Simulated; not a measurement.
**Formation energy and levels of the substitutional impurity Ta_Si in Si3N4 (P6_3/m)**

Wanted: the transition levels of a substitutional impurity in Si3N4 (P6_3/m), from a cell of 126 host atoms with 1 Si taken out and 1 Ta put in.

Main program and level: unnamed code; place-levels on PBEsol runs: charge-transition levels and formation energies with image-charge correction and potential alignment at the atomic sites; PAW set soft_1.

## 1. Starting point

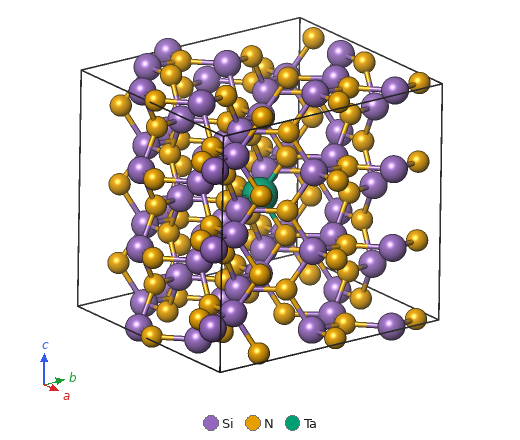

The cell as given, slightly off an axis (silicon purple, nitrogen orange, tantalum teal). Some periodic images of atoms are drawn too.

The cell holds 126 atoms: 53 Si, 72 N and 1 Ta. Cell: a = 13.206 Å, b = 13.206 Å, c = 8.731 Å, α = 90.0°, β = 90.0°, γ = 120.0°. It derives from Si3N4 (space group P6_3/m). Nearest the centre at fractional (0.353, 0.473, 0.583): Ta44 at 0.00 Å, N62 at 1.73 Å, N113 at 1.74 Å, N71 at 1.74 Å, N67 at 1.74 Å, Si86 at 2.91 Å, Si2 at 2.91 Å, Si56 at 3.00 Å.

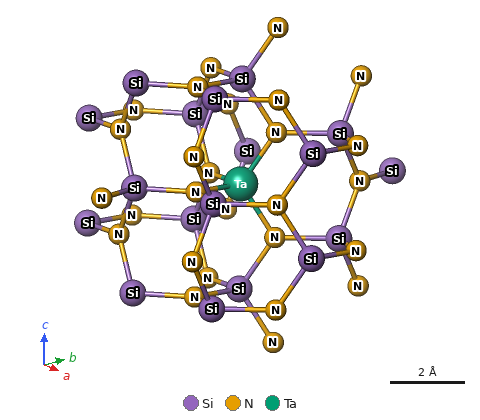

The atoms within 5 Å of the centre.

Screening for the image-charge correction: ε∞ = (4.29, 4.29, 4.37), ε0 = (8.29, 8.29, 8.25), from a response run on this crystal (DFPT, PBEsol) at that run's own cell.

The cell's shortest repeat is 8.7 Å.

## 2. The runs of each charge state

A transition level is the Fermi level at which two charge states cost the same, so each charge needs its own total energy, at its own relaxed structure.

Each atom starts 0.05 Å or so off its site in a random direction: a symmetric start keeps its symmetry, and would miss off-centre moves and Jahn–Teller distortions. Forces are taken at one point at (¼, ¼, ¼). The cell holds 1 electron more than the neutral one, with a uniform background that keeps it neutral on the whole.

The sampling was tested on the host first: at the k-points planned (1x1x1 shifted 0.25 0.25 0.25) its energy lies 0.000 eV an atom from the dense-mesh value, under the bound of 0.02 eV set for this test; that bounds the host's error, not the defect's.

One state's input; the others differ in charge, spin, start and seed, and in occupations where the table says so.

Input file qm1.relax/input.yaml:

```yaml
crystal:
  lattice:
    - [11.43668588, 6.60297367, 0.0]
    - [-11.43668588, 6.60297367, 0.0]
    - [0.0, 0.0, 2.91025578]
  atoms:
    - { symbol: Si, position: [0.01950046, 0.80655545, 0.75] }
    - { symbol: Si, position: [0.3528338, 0.47322211, 0.75] }
    - { symbol: Si, position: [0.68616713, 0.13988878, 0.75] }
    - { symbol: Si, position: [0.21294502, 0.01950046, 0.25] }
    - { symbol: Si, position: [0.54627835, 0.68616713, 0.25] }
    - { symbol: Si, position: [0.87961168, 0.3528338, 0.25] }
    - { symbol: Si, position: [0.13988878, 0.45372165, 0.25] }
    - { symbol: Si, position: [0.47322211, 0.12038832, 0.25] }
    - { symbol: Si, position: [0.80655545, 0.78705498, 0.25] }
    - { symbol: Si, position: [0.19344455, 0.21294502, 0.75] }
    - { symbol: Si, position: [0.52677789, 0.87961168, 0.75] }
    - { symbol: Si, position: [0.86011122, 0.54627835, 0.75] }
    - { symbol: Si, position: [0.12038832, 0.6471662, 0.75] }
    - { symbol: Si, position: [0.45372165, 0.31383287, 0.75] }
    - { symbol: Si, position: [0.78705498, 0.98049954, 0.75] }
    - { symbol: Si, position: [0.31383287, 0.86011122, 0.25] }
    - { symbol: Si, position: [0.6471662, 0.52677789, 0.25] }
    - { symbol: Si, position: [0.98049954, 0.19344455, 0.25] }
    - { symbol: "N", position: [0.0, 0.66666667, 0.75] }
    - { symbol: "N", position: [0.33333333, 0.33333333, 0.75] }
    - { symbol: "N", position: [0.66666667, 0.0, 0.75] }
    - { symbol: "N", position: [0.0, 0.33333333, 0.25] }
    - { symbol: "N", position: [0.33333333, 0.0, 0.25] }
    - { symbol: "N", position: [0.66666667, 0.66666667, 0.25] }
    - { symbol: "N", position: [0.21345843, 0.45653274, 0.75] }
    - { symbol: "N", position: [0.54679176, 0.12319941, 0.75] }
    - { symbol: "N", position: [0.8801251, 0.78986608, 0.75] }
    - { symbol: "N", position: [0.09025902, 0.8801251, 0.25] }
    - { symbol: "N", position: [0.42359235, 0.54679176, 0.25] }
    - { symbol: "N", position: [0.75692569, 0.21345843, 0.25] }
    - { symbol: "N", position: [0.12319941, 0.57640765, 0.25] }
    - { symbol: "N", position: [0.45653274, 0.24307431, 0.25] }
    - { symbol: "N", position: [0.78986608, 0.90974098, 0.25] }
    - { symbol: "N", position: [0.21013392, 0.09025902, 0.75] }
    - { symbol: "N", position: [0.54346726, 0.75692569, 0.75] }
    - { symbol: "N", position: [0.87680059, 0.42359235, 0.75] }
    - { symbol: "N", position: [0.1198749, 0.21013392, 0.25] }
    - { symbol: "N", position: [0.45320824, 0.87680059, 0.25] }
    - { symbol: "N", position: [0.78654157, 0.54346726, 0.25] }
    - { symbol: "N", position: [0.24307431, 0.78654157, 0.75] }
    - { symbol: "N", position: [0.57640765, 0.45320824, 0.75] }
    - { symbol: "N", position: [0.90974098, 0.1198749, 0.75] }
  supercell: [1, 1, 3]
  defects: [{ substitution: { at: 43, symbol: Ta } }]
total_charge: -1
basis:
  ecutwfc: 420
  xc_grid: 2
hamiltonian:
  xc: pbesol
  pseudopotentials: { kind: paw, paw: { folder: soft_1 }, xc_functional: pbe }
kpoints:
  mp_grid: { grid: [1, 1, 1], shift: [0.25, 0.25, 0.25] }
scf:
  occupations: { method: fixed }
  max_iter: 60
output:
  forces: true
  charged_corrections: { epsilon: [4.29, 4.29, 4.37], static_epsilon: [8.29, 8.29, 8.25] }
relax:
  f_tol: 0.02
  max_steps: 80
  random_displacement: { amplitude: 0.05, seed: 4676 }
checkpoint:
  write: "../qm1.relax.run"
  compress: false
  write_wavefunctions: true
  write_every: 100000
```

On the command line:

```sh
> dft run input.yaml --threads 4 --pin off --max-ram 15073MiB --backend cpu --events-out ev --progress --plain --runs-dir out
```

Defect states can disperse in a cell of this size, so the energy is taken again at a 2×2×2 shifted mesh, on the relaxed structure.

The run of this state that the levels use, under PBEsol:

Input file qm1.point/input.yaml:

```yaml
crystal:
  checkpoint: "../qm1.relax.run"
  host: checkpoint
total_charge: -1
basis:
  ecutwfc: 420
  xc_grid: 2
hamiltonian:
  xc: pbesol
  pseudopotentials: { kind: paw, paw: { folder: soft_1 }, xc_functional: pbe }
kpoints:
  mp_grid: { grid: [2, 2, 2], shift: [0.5, 0.5, 0.5] }
scf:
  occupations: { method: fermi_dirac, width: 0.01 }
  max_iter: 60
output:
  forces: true
  eigenvalues: true
  charged_corrections:
    epsilon: [4.29, 4.29, 4.37]
    static_epsilon: [8.29, 8.29, 8.25]
    defect_position: [0.352834, 0.473222, 0.583333]
  eigenstates: { localisation: true }
  populations: true
  band_densities: [{ bands: [v1, v1] }, { bands: [c1, c1] }]
  write_density: true
  write_potential: true
  volumetric_format: npy
checkpoint:
  read: "../qm1.relax.run"
  write: "../qm1.point.run"
  compress: false
  write_wavefunctions: false
  write_every: 100000
```

Relaxations under PBEsol at one point at (¼, ¼, ¼); times on 4 threads of Arm Neoverse V1, shared host:

```csv
charge,moment (μB),occupations,outcome,steps,largest displacement against the far atoms (Å),time
−1,0,fixed,converged,14,0.38,6.6 min
0,1,fixed,converged,8,0.27,8 min
+1,0,fixed,converged,6,0.21,3.1 min
−1,2,fixed,converged,10,0.38,9.3 min
```

Single points under PBEsol at a 2×2×2 shifted mesh; times on 4 threads of Arm Neoverse V1, shared host:

```
charge  moment (μB)  occupations    outcome     time
    −1            0  fermi-dirac  converged  3.6 min
     0            1  fermi-dirac  converged  7.7 min
    +1            0  fermi-dirac  converged  3.5 min
    −1            2  fermi-dirac  converged  8.7 min
```

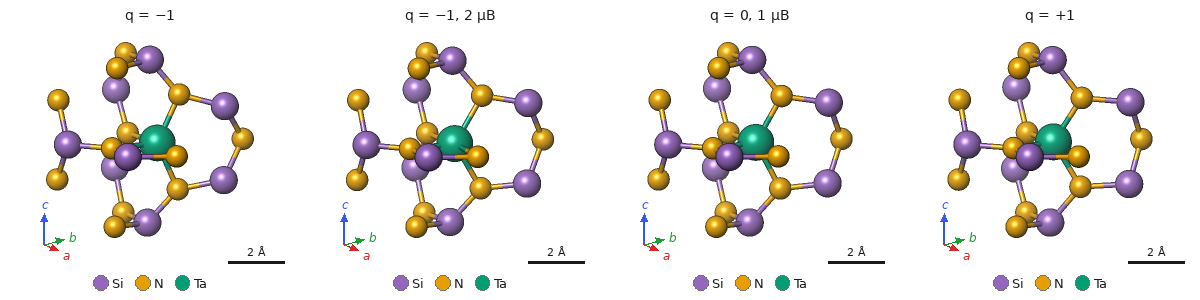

The structures near the centre after relaxation with PBEsol, by charge.

Distances (Å) from Ta44 to the nearest atoms after relaxation with PBEsol:

```
charge  moment (μB)      1.      2.      3.      4.      5.       6.
    −1            0  N 1.92  N 1.92  N 1.99  N 2.10  N 2.57  Si 2.78
    −1            2  N 1.96  N 1.99  N 1.99  N 2.11  N 2.55  Si 2.81
     0            1  N 1.92  N 1.92  N 1.96  N 2.02  N 2.69  Si 2.95
    +1            0  N 1.90  N 1.90  N 1.91  N 1.92  N 2.84  Si 2.97
```

## 3. Placing the levels, PBEsol

A charged cell interacts with its images and the background, and its potential has another zero than the host's. place-levels removes the first by a point-charge model, screened by the static dielectric constant since the ions have relaxed around the charge, and the second by comparing potentials at atoms far from the defect.

The host is a run of the defect-free crystal in the same cutoffs, grids and k-points, so that basis and sampling errors cancel in part in the differences. Its band edges come from a run of the primitive cell that searches the zone for them. The host is run in a cell of 42 atoms on a matching mesh. Chemical potentials are energies per atom of Si (diamond) and Ta (bcc), run with the same functional and cutoff.

Input file levels.point.yaml:

```yaml
host:
  run: host.point.run
  levels_from: { run: edges.point.run }
states: [qm1.point.run, q0_M1.point.run, qp1.point.run, qm1_M2.point.run]
geometry_from:
  qm1.point.run: qm1.relax.run
  q0_M1.point.run: q0_M1.relax.run
  qp1.point.run: qp1.relax.run
  qm1_M2.point.run: qm1_M2.relax.run
  host.point.run: host.relax.run
chemical_potentials:
  Si:
    energy: -621.49341
    dataset: <sha256 of the dataset>
  Ta:
    energy: -9807.402848
    dataset: "<sha256 of the dataset>"
epsilon: [4.29, 4.29, 4.37]
static_epsilon: [8.29, 8.29, 8.25]
vertical:
  - { from: qm1.point.run, to: qm1.point_neutral.run }
  - { from: qp1.point.run, to: qp1.point_neutral.run }
  - { from: qm1_M2.point.run, to: qm1_M2.point_neutral.run }
```

On the command line:

```sh
> dft place-levels levels.point.yaml -- --threads 4 --pin off --max-ram 15073MiB
```

Numbers of over 12 decimals in the logs are rounded to 6 here.

What it wrote:

```text
[... repeated set-up lines and file paths are left out, and long positions are rounded to six places ...]
(+1/0) 2.402 eV above the valence edge, 1.784 eV under the conduction edge
(0/-1) 3.287 eV above the valence edge, 0.900 eV under the conduction edge
formation energy of charge +1: +0.671 eV with the Fermi level at the valence edge
formation energy of charge 0: +3.073 eV with the Fermi level at the valence edge
formation energy of charge -1: +6.360 eV with the Fermi level at the valence edge
vertical -1 to 0: no energy, since no alignment is typed
  the change from vertical[0].from (qm1.point.run) to vertical[0].to (qm1.point_neutral.run): by its potential at epsilon [4.29, 4.29, 4.37] it stands at 0.460 0.547 0.583, with an rms radius of about 2.3 Å (1.5 1.5 1.0 Å across the planes of the cell's [...]
vertical +1 to 0: no energy, since no alignment is typed
  the change from vertical[1].from (qp1.point.run) to vertical[1].to (qp1.point_neutral.run): by its potential at epsilon [4.29, 4.29, 4.37] it stands at 0.390 0.496 0.583, with an rms radius of about 2.1 Å (1.4 1.2 1.1 Å across the planes of the cell's [...]
vertical -1 to 0: no energy, since no alignment is typed
  the change from vertical[2].from (qm1_M2.point.run) to vertical[2].to (qm1_M2.point_neutral.run): by its potential at epsilon [4.29, 4.29, 4.37] it stands at 0.396 0.483 0.584, with an rms radius of about 2.2 Å (1.3 1.0 1.4 Å across the planes of the cell's [...]
  edges by pbesol of host.levels_from (edges.point.run), its mesh sampled to repeats of 26.19 Å (the valence edge +0.130 eV and the conduction edge -0.336 eV from those of the host's own run), gap 4.186 eV; the host is sampled to repeats of 26.41 Å
  the defect's cells are sampled to repeats of 26.41 Å, like sampling
  charge +1: -70157.7489 eV with its correction of +0.379 eV, at epsilon [8.29, 8.29, 8.25], aligned at sites: +0.1606 eV, mean over 89 atomic sites at or beyond 4.37 Å from the defect at [0.3528, 0.4732, 0.5833], with +0.007753 for the charge's moments and [...]
  charge 0: +0.000 eV for its dipole among its images, +0.001 omitted
  charge -1: -70135.8163 eV with its correction of +0.007 eV, at epsilon [8.29, 8.29, 8.25], aligned at sites: +0.2113 eV, mean over 89 atomic sites at or beyond 4.37 Å from the defect at [0.3528, 0.4732, 0.5833], with +0.001534 for the charge's moments and [...]
  charge -1: states[3] (qm1_M2.point.run) stands 0.127 eV higher, with a moment of 2.00 μB against 0.00
  of states[1] (q0_M1.point.run): stability_check_not_made
  of states[3] (qm1_M2.point.run): stability_check_not_made
  of vertical[2].from (qm1_M2.point.run): stability_check_not_made
  of vertical[2].to (qm1_M2.point_neutral.run): it set out from the moments of a save, which an earlier run chose (saved_moments_taken)
```

It took 0.71 s on 4 threads of Arm Neoverse V1, shared host.

Levels between the charges placed, in eV above the valence top:

```
        gap (eV)  (+1/0)  (0/−1)
PBEsol      4.19    2.40    3.29
```

Corrections by state:

```csv
charge,moment (μB),image terms and alignment (eV),band filling (eV),ε used,"over the lowest of its charge, as the program ranks them, band filling apart (eV)"
+1,0.0,0.379,-,"principal values (8.25, 8.29, 8.29)",0.000
0,1.0,0.000,-,-,0.000
−1,0.0,0.007,-,"principal values (8.25, 8.29, 8.29)",0.000
−1,2.0,0.018,-,"principal values (8.25, 8.29, 8.29)",0.127
```

The charged structures listed were also run neutral, and place-levels reads from each pair, by the potential or the spins, how wide the charge is by which they differ; that can be the carrier of either run.

```
charge  rms radius (Å)  spread where it is widest against the cell (Å)  wide from (Å)  reading
    +1             2.1                                            1.13           1.51   narrow
    −1             2.3                                            1.49           1.98   narrow
```

The neutral runs of these pairs need not share the spin of the lowest neutral state, and very wide values only mean spread over the cell.

From the program's caveats on the states, each cut to its opening words:

- charge 0 (1 μB), −1 (2 μB): flagged: stability check not made

Chemical potentials of the elements' reference phases, run alike. Formation energies (elemental references), with the Fermi level at the valence top and at the conduction bottom (gap 4.19 eV):

| charge | at valence top (eV) | at conduction bottom (eV) | correction included (eV) |
| --- | --- | --- | --- |
| +1 | 0.67 | 4.86 | 0.38 |
| 0 | 3.07 | 3.07 | 0.00 |
| −1 | 6.36 | 2.17 | 0.01 |

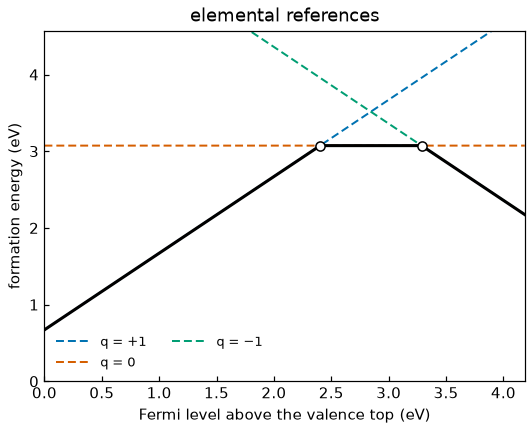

Formation energy against Fermi level; the thick line follows the lowest charge state and circles mark the transition levels.

Charge transition levels, in eV, zero at the valence-band top of the host:

|  | conduction bottom | valence top |
| --- | --- | --- |
| Ta_Si | 4.19 | 0.00 |

```csv
,level,energy (eV)
Ta_Si,(+1/0),2.40
Ta_Si,(0/−1),3.29
```

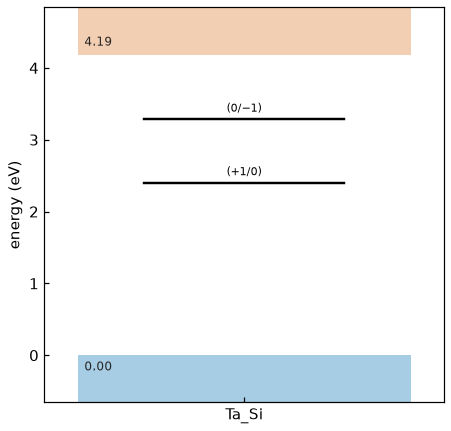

Charge transition levels. Shaded: valence and conduction bands.

## 4. Effect of the sampling

The relaxations' own energies give the levels at their sampling, for comparison.

Input file levels.relax_mesh.yaml:

```yaml
host:
  run: host.relax.run
  levels_from: { run: edges.relax.run }
states: [qm1.relax.run, q0_M1.relax.run, qp1.relax.run, qm1_M2.relax.run]
chemical_potentials:
  Si:
    energy: -621.49341
    dataset: <sha256 of the dataset>
  Ta:
    energy: -9807.402848
    dataset: "<sha256 of the dataset>"
```

On the command line:

```sh
> dft place-levels levels.relax_mesh.yaml -- --threads 4 --pin off --max-ram 15073MiB
```

What it wrote:

```text
(+1/0) 2.400 eV above the valence edge, 1.786 eV under the conduction edge
(0/-1) 3.285 eV above the valence edge, 0.901 eV under the conduction edge
formation energy of charge +1: +0.670 eV with the Fermi level at the valence edge
formation energy of charge 0: +3.070 eV with the Fermi level at the valence edge
formation energy of charge -1: +6.356 eV with the Fermi level at the valence edge
  edges by pbesol of host.levels_from (edges.relax.run), its mesh sampled to repeats of 26.19 Å (the valence edge +0.231 eV and the conduction edge -0.359 eV from those of the host's own run), gap 4.186 eV; the host is sampled to repeats of 15.83 Å
[... the lines on each state left out ...]
```

Run time: 0.23 s. Hardware: 4 threads.

Levels between neighbouring charges, in eV above the valence top:

```
                        gap (eV)  (+1/0)  (0/−1)
one point at (¼, ¼, ¼)      4.19    2.40    3.29
  a 2×2×2 shifted mesh      4.19    2.40    3.29
```

Going from one point at (¼, ¼, ¼) to a 2×2×2 shifted mesh moves the levels that carry no band-filling term by up to 0.00 eV and formation energies against the elements by up to 0.00 eV.

## 5. What came out

```
gap of the host                                                             : 4.19 eV (PBEsol)
level (plus 1/0)                                                            : 2.40 eV above the valence top
level (0/minus 1)                                                           : 3.29 eV above the valence top
lowest of the charges placed, just above the valence top (0.02 eV)          : +1
lowest of the charges placed, just below the conduction bottom (0.02 eV)    : −1
lowest formation energy at mid-gap of the charges run, elemental references : 2.76 eV
```

What this shows: Of the charges placed (−1, 0 and +1), the lowest changes at 2.40 eV (+1/0) and 3.29 eV (0/−1) above the valence top, in a gap of 4.19 eV. Charges above +1 and below −1 were not placed, so these runs say nothing of levels that involve them. States placed: +1 at 0 μB; 0 at 1 μB; −1 at 0 μB and 2 μB. Other spin states or structures, where not listed, weren't placed. Ta is taken at its element; compounds, which aren't counted here, bound the chemical potentials and would shift these formation energies. Going from one point at (¼, ¼, ¼) to a 2×2×2 shifted mesh moves the levels that carry no band-filling term by up to 0.00 eV and formation energies against the elements by up to 0.00 eV. Limits: the images are only 8.7 Å apart; PBEsol makes the gap too small and tends to spread out bound carriers; where a gas molecule sets a chemical potential or the host's formation energy, its binding is uncorrected; spin–orbit coupling, which can matter with heavy atoms, is left out.

[Logs are printed without paths, hosts, clocks, repeated set-up lines and the standing remarks that a program may print on its own settings, such as how far it seeks lower states.]

[Hosts, paths, dates, database ids (printed as entryN), source tags and the programs' standing remarks are cut or masked in the printed files.]

[Where a table of states has a column of steps, it counts the stored structures, which are thinned; the runs took as many ionic steps or more.]

[A defect's name tells the site on which it was built; relaxed atoms can leave that site.]

[For some hosts the program warned that the k-mesh of the response run may be too coarse for force constants and the static dielectric constant; such warnings are not shown here.]
